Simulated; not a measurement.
# SiGe2H (quartet): from Hartree-Fock to the top rungs, cc-pVDZ, part 2 of 2

Gaussian basis; cc-pVDZ, core rule «outside noble gas», up to 33 orbitals frozen.

## (7) CCSDT(Q) on ROHF

The input, in.yaml:

```yaml
crystal:
  periodic: [false, false, false]
  atoms:
    - {symbol: Ge, position_ang: [-0.000016, -0.231006, 2.569331]}
    - {symbol: Si, position_ang: [0.000003, -0.477135, 0.238112]}
    - {symbol: Ge, position_ang: [-0.000017, -0.246797, -2.068221]}
    - {symbol: H, position_ang: [0.000031, 0.954938, -0.739221]}
basis:
  gaussian: {orbitals: cc-pVDZ}
magnetization: {spin_polarized: false, initial_magnetization: 3}
correlation: {method: ccsdt_q, electrons: outside_noble_gas}
```

On the command line:

```bash
$ dft run in.yaml --threads 1 --pin off --events-out ev --progress --plain --max-ram 2393MiB
```

The program printed:

```text
Functional definition: HF
  name "HF"
  cite "Fock, Z. Phys. 61, 126 (1930) doi:10.1007/BF01340294"
  parent pbe
  exchange = exact_x
  correlation = 0
1526 factors; integrals over basis functions are off by at most 2.3e-7 eV
mean field evaluation 1: about -120820.0607 eV, gradient 7.6e0 eV
mean field evaluation 2: about -120820.0664 eV, gradient 7.6e0 eV
mean field evaluation 4: about -120820.7600 eV, gradient 1.3e0 eV
mean field evaluation 8: about -120820.7828 eV, gradient 2.1e-2 eV
mean field evaluation 16: about -120820.7534 eV, gradient 1.3e0 eV
mean field evaluation 32: about -120820.7398 eV, gradient 9.2e-1 eV
mean field evaluation 64: about -120816.8844 eV, gradient 1.4e-1 eV
mean field evaluation 96: about -120819.7362 eV, gradient 4.4e-2 eV
mean field evaluation 128: about -120818.8099 eV, gradient 7.2e-4 eV
mean field evaluation 160: about -120818.7278 eV, gradient 1.7e-1 eV
mean field evaluation 192: about -120817.8976 eV, gradient 3.0e-4 eV
mean field evaluation 224: about -120817.9018 eV, gradient 8.6e-3 eV
mean field -120820.78282860 eV, -4440.0818736830 hartree, gradient 2.6e-6 eV, S^2 3.750000; 11 other end points of the search recorded, 0 dependent functions left out
mean field evaluation 256: about -120820.4367 eV, gradient 8.4e-1 eV
mean field evaluation 288: about -120820.8582 eV, gradient 2.1e0 eV
mean field evaluation 320: about -120820.0331 eV, gradient 3.9e0 eV
determinant -120820.78282860 eV, -4440.0818736830 hartree, with singles and doubles -120827.78896967 eV, -4440.3393446184 hartree
determinant -120819.73650214 eV, -4440.0434218948 hartree, with singles and doubles -120827.31413201 eV, -4440.3218946564 hartree
determinant -120818.80986480 eV, -4440.0093686008 hartree, with singles and doubles -120825.63633112 eV, -4440.2602366108 hartree
determinant -120818.72847330 eV, -4440.0063775184 hartree, with singles and doubles -120825.81391656 eV, -4440.2667627552 hartree
determinant -120817.90182526 eV, -4439.9759987632 hartree, with singles and doubles -120825.35856593 eV, -4440.2500289283 hartree
determinant -120817.89760339 eV, -4439.9758436124 hartree, with singles and doubles -120825.40989993 eV, -4440.2519154181 hartree
determinant -120817.77739605 eV, -4439.9714260739 hartree, with singles and doubles -120825.08078981 eV, -4440.2398208444 hartree
determinant -120820.78282860 eV, -4440.0818736830 hartree, with singles and doubles -120827.79000191 eV, -4440.3393825524 hartree
determinant -120819.73650214 eV, -4440.0434218948 hartree, with singles and doubles -120827.32411762 eV, -4440.3222616207 hartree
33 core orbitals not correlated: weight in the atoms' cores, before any rotation towards them, 1.000 or more for the frozen orbitals, at most 0.000 for the correlated occupied ones
reference -120820.78282860 eV, -4440.0818736830 hartree; 8, 5 occupied and 36, 39 virtual orbitals, 1526 factors
second order -5.81524033 eV of doubles, -0.09915641 eV of singles
cycle   1  -6.65032428 eV  change   -7.3e-1 eV  update   1.2e-1
cycle   2  -7.14037504 eV  change   -4.9e-1 eV  update   5.7e-2
cycle   3  -7.43242886 eV  change   -2.9e-1 eV  update   3.5e-2
cycle   4  -7.41450363 eV  change    1.8e-2 eV  update   1.5e-2
cycle   5  -7.42120535 eV  change   -6.7e-3 eV  update   1.1e-2
cycle   6  -7.43078964 eV  change   -9.6e-3 eV  update   5.1e-3
cycle   7  -7.42770978 eV  change    3.1e-3 eV  update   3.0e-3
cycle   8  -7.42727011 eV  change    4.4e-4 eV  update   1.4e-3
cycle   9  -7.42889269 eV  change   -1.6e-3 eV  update   7.9e-4
cycle  10  -7.42857971 eV  change    3.1e-4 eV  update   4.2e-4
cycle  11  -7.42840921 eV  change    1.7e-4 eV  update   2.6e-4
cycle  12  -7.42853612 eV  change   -1.3e-4 eV  update   1.6e-4
cycle  13  -7.42857619 eV  change   -4.0e-5 eV  update   9.5e-5
cycle  14  -7.42866519 eV  change   -8.9e-5 eV  update   5.9e-5
cycle  15  -7.42870114 eV  change   -3.6e-5 eV  update   3.3e-5
cycle  16  -7.42869084 eV  change    1.0e-5 eV  update   2.1e-5
cycle  17  -7.42868928 eV  change    1.6e-6 eV  update   1.3e-5
cycle  18  -7.42868811 eV  change    1.2e-6 eV  update   8.7e-6
cycle  19  -7.42868812 eV  change   -1.1e-8 eV  update   5.0e-6
cycle  20  -7.42869158 eV  change   -3.5e-6 eV  update   3.1e-6
cycle  21  -7.42869377 eV  change   -2.2e-6 eV  update   1.9e-6
cycle  22  -7.42869437 eV  change   -5.9e-7 eV  update   1.1e-6
perturbative correction -0.03158632 eV, -0.0011607759 hartree
Total energy: -120828.24310928 eV, -4440.3560339414 hartree
```

Wall time 3.7 min (1 thread of Arm Neoverse V1, shared host); peak memory 1 GiB.

From the report: correlation -7.4603 eV; T1 0.034; largest double amplitude 0.10.

## (8) CCSDT(Q) on UHF

in.yaml, as its differences from that of step 7:

```diff
@@ -9,3 +9,3 @@
   gaussian: {orbitals: cc-pVDZ}
-magnetization: {spin_polarized: false, initial_magnetization: 3}
+magnetization: {spin_polarized: true, initial_magnetization: 3}
 correlation: {method: ccsdt_q, electrons: outside_noble_gas}
```

The command is unchanged.

The program printed:

```text
Functional definition: HF
  name "HF"
  cite "Fock, Z. Phys. 61, 126 (1930) doi:10.1007/BF01340294"
  parent pbe
  exchange = exact_x
  correlation = 0
1526 factors; integrals over basis functions are off by at most 2.3e-7 eV
mean field evaluation 1: about -120818.7741 eV, gradient 6.8e0 eV
mean field evaluation 2: about -120818.7805 eV, gradient 6.8e0 eV
mean field evaluation 4: about -120820.0367 eV, gradient 2.6e0 eV
mean field evaluation 8: about -120820.4955 eV, gradient 3.1e-1 eV
mean field evaluation 16: about -120816.8932 eV, gradient 7.8e0 eV
mean field evaluation 32: about -120819.6867 eV, gradient 1.3e0 eV
mean field evaluation 64: about -120819.8495 eV, gradient 3.5e-4 eV
mean field evaluation 96: about -120820.5078 eV, gradient 1.3e-2 eV
mean field evaluation 128: about -120820.5045 eV, gradient 2.5e-1 eV
mean field evaluation 160: about -120819.1458 eV, gradient 2.7e-1 eV
mean field evaluation 192: about -120819.1109 eV, gradient 1.9e-1 eV
mean field evaluation 224: about -120819.1330 eV, gradient 1.1e-1 eV
mean field evaluation 256: about -120817.8901 eV, gradient 2.8e0 eV
mean field evaluation 288: about -120818.5748 eV, gradient 4.1e-1 eV
mean field evaluation 320: about -120818.1207 eV, gradient 2.1e-3 eV
mean field evaluation 352: about -120817.4931 eV, gradient 3.8e-2 eV
mean field evaluation 384: about -120817.6899 eV, gradient 2.5e-2 eV
mean field evaluation 416: about -120817.9838 eV, gradient 1.5e-1 eV
mean field evaluation 448: about -120817.6833 eV, gradient 2.3e-2 eV
mean field -120820.97903720 eV, -4440.0890842162 hartree, gradient 2.7e-6 eV, S^2 3.791352; 18 other end points of the search recorded, 0 dependent functions left out
determinant -120820.97903720 eV, -4440.0890842162 hartree, with singles and doubles -120827.79991928 eV, -4440.3397470093 hartree
determinant -120820.50786277 eV, -4440.0717688750 hartree, with singles and doubles -120827.37657060 eV, -4440.3241892320 hartree
determinant -120819.84950916 eV, -4440.0475748264 hartree, with singles and doubles -120827.23830772 eV, -4440.3191081651 hartree
determinant -120819.06070340 eV, -4440.0185867493 hartree, with singles and doubles -120825.83020370 eV, -4440.2673612968 hartree
determinant -120818.63998227 eV, -4440.0031255328 hartree, with singles and doubles -120825.64404266 eV, -4440.2605200048 hartree
determinant -120818.15853321 eV, -4439.9854326062 hartree, with singles and doubles -120824.38410613 eV, -4440.2142181912 hartree
determinant -120818.12840144 eV, -4439.9843252840 hartree, with singles and doubles -120825.42707038 eV, -4440.2525464206 hartree
determinant -120818.12066585 eV, -4439.9840410064 hartree, with singles and doubles -120825.36655932 eV, -4440.2503226802 hartree
determinant -120817.68986211 eV, -4439.9682092611 hartree, with singles and doubles -120824.60564111 eV, -4440.2223594515 hartree
determinant -120817.49332888 eV, -4439.9609867980 hartree, with singles and doubles -120824.42542692 eV, -4440.2157367024 hartree
determinant -120820.97903720 eV, -4440.0890842162 hartree, with singles and doubles -120827.80126910 eV, -4440.3397966140 hartree
determinant -120820.50786277 eV, -4440.0717688750 hartree, with singles and doubles -120827.38922141 eV, -4440.3246541410 hartree
33 core orbitals not correlated: weight in the atoms' cores, before any rotation towards them, 1.000 or more for the frozen orbitals, at most 0.000 for the correlated occupied ones
reference -120820.97903720 eV, -4440.0890842162 hartree; 8, 5 occupied and 36, 39 virtual orbitals, 1526 factors
second order -5.66908150 eV of doubles, -0.00000000 eV of singles
cycle   1  -6.42359811 eV  change   -7.5e-1 eV  update   1.2e-1
cycle   2  -6.94297113 eV  change   -5.2e-1 eV  update   5.9e-2
cycle   3  -7.23925889 eV  change   -3.0e-1 eV  update   3.7e-2
cycle   4  -7.22041813 eV  change    1.9e-2 eV  update   1.6e-2
cycle   5  -7.22978481 eV  change   -9.4e-3 eV  update   1.1e-2
cycle   6  -7.24100092 eV  change   -1.1e-2 eV  update   5.5e-3
cycle   7  -7.23767133 eV  change    3.3e-3 eV  update   3.1e-3
cycle   8  -7.23738281 eV  change    2.9e-4 eV  update   1.5e-3
cycle   9  -7.23910696 eV  change   -1.7e-3 eV  update   8.1e-4
cycle  10  -7.23858575 eV  change    5.2e-4 eV  update   4.2e-4
cycle  11  -7.23855358 eV  change    3.2e-5 eV  update   2.6e-4
cycle  12  -7.23864097 eV  change   -8.7e-5 eV  update   1.5e-4
cycle  13  -7.23869702 eV  change   -5.6e-5 eV  update   9.6e-5
cycle  14  -7.23879370 eV  change   -9.7e-5 eV  update   6.1e-5
cycle  15  -7.23882977 eV  change   -3.6e-5 eV  update   3.7e-5
cycle  16  -7.23881719 eV  change    1.3e-5 eV  update   2.3e-5
cycle  17  -7.23881311 eV  change    4.1e-6 eV  update   1.4e-5
cycle  18  -7.23880881 eV  change    4.3e-6 eV  update   9.6e-6
cycle  19  -7.23880735 eV  change    1.5e-6 eV  update   5.7e-6
cycle  20  -7.23881098 eV  change   -3.6e-6 eV  update   3.7e-6
cycle  21  -7.23881290 eV  change   -1.9e-6 eV  update   2.3e-6
cycle  22  -7.23881373 eV  change   -8.3e-7 eV  update   1.4e-6
perturbative correction -0.03309782 eV, -0.0012163225 hartree
Total energy: -120828.25094875 eV, -4440.3563220367 hartree
```

It took 4.1 min on 1 thread of Arm Neoverse V1, shared host; peak memory 0.86 GiB.

From the report: ⟨S²⟩ of the determinant 3.791 (pure quartet: 3.75); correlation -7.2719 eV; T1 0.035; largest double amplitude 0.10.

## (9) The ladder

No level here is safe as a reference; RCCSDT(Q) serves as a yardstick only. Rows without a time come out of other runs: HF, MP2 and CCSD of CCSD(T), CCSDT of CCSDT(Q). The times of RCCSD(T), UCCSD(T) include forces.

Differences are taken before rounding.

```
   method  energy from the lowest ROHF (meV)  from RCCSDT(Q) (meV)     time
      ROHF                               0.0               +7460.4         
      UHF                            -196.2               +7264.2         
     RMP2                           -5914.4               +1546.0         
     UMP2                           -5865.3               +1595.1         
     CISD                           -6200.4               +1260.0     30 s
    RCCSD                           -7007.2                +453.2         
    UCCSD                           -7018.4                +441.9         
 RCCSD(T)                           -7367.7                 +92.7     64 s
 UCCSD(T)                           -7370.7                 +89.7     90 s
  BCCD(T)                           -7368.8                 +91.6     55 s
   RCCSDT                           -7428.8                 +31.6         
   UCCSDT                           -7435.1                 +25.3         
RCCSDT(Q)                           -7460.4                     0  3.7 min
UCCSDT(Q)                           -7468.2                  -7.8  4.1 min
```

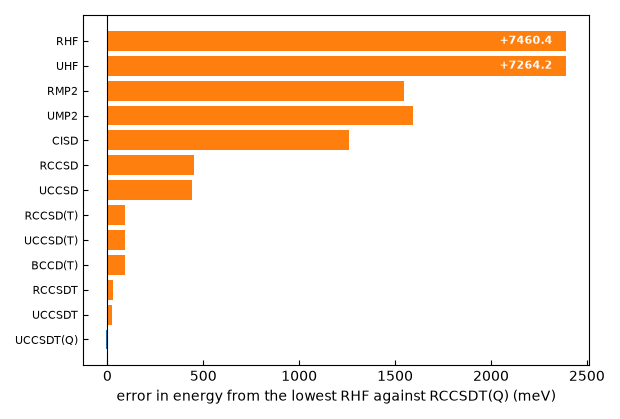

Deviations from RCCSDT(Q), method by method. Bars with a number in them are cut short.

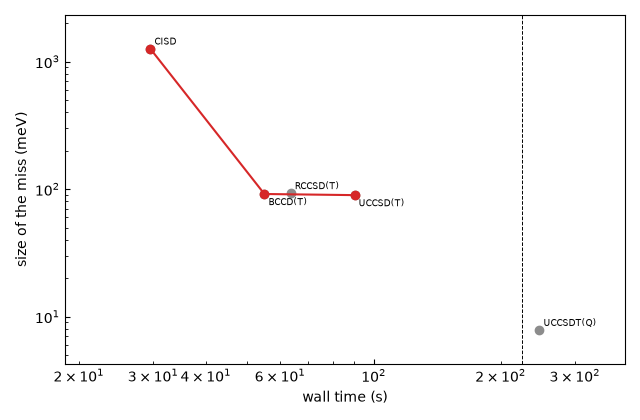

Accuracy for the time spent; red marks the levels that beat every quicker one drawn (of those quicker than the yardstick), and the dashed line is the time of RCCSDT(Q). Times are from a shared host.

With the free atoms at the same levels and basis (separate runs), the atomisation energy is 6.639 eV at RCCSDT(Q), 6.576 eV at RCCSD(T), 6.559 eV at UCCSD(T), 4.345 eV at ROHF.

## (10) Results

The summary covers parts 1 to 2.

```
                     quantity        value
RCCSDT(Q) from the ROHF energy   -7.4604 eV
          RMP2 from RCCSDT(Q)  +1546.0 meV
          UMP2 from RCCSDT(Q)  +1595.1 meV
         RCCSD from RCCSDT(Q)   +453.2 meV
      RCCSD(T) from RCCSDT(Q)    +92.7 meV
      UCCSD(T) from RCCSDT(Q)    +89.7 meV
     UCCSDT(Q) from RCCSDT(Q)     -7.8 meV
                T1 diagnostic        0.031
```

In words: RCCSD(T) misses by +92.7 meV, 1.2 % of the correlation energy.

With open shells the CI space here admits some triples and quadruples, so it is larger than plain CISD.
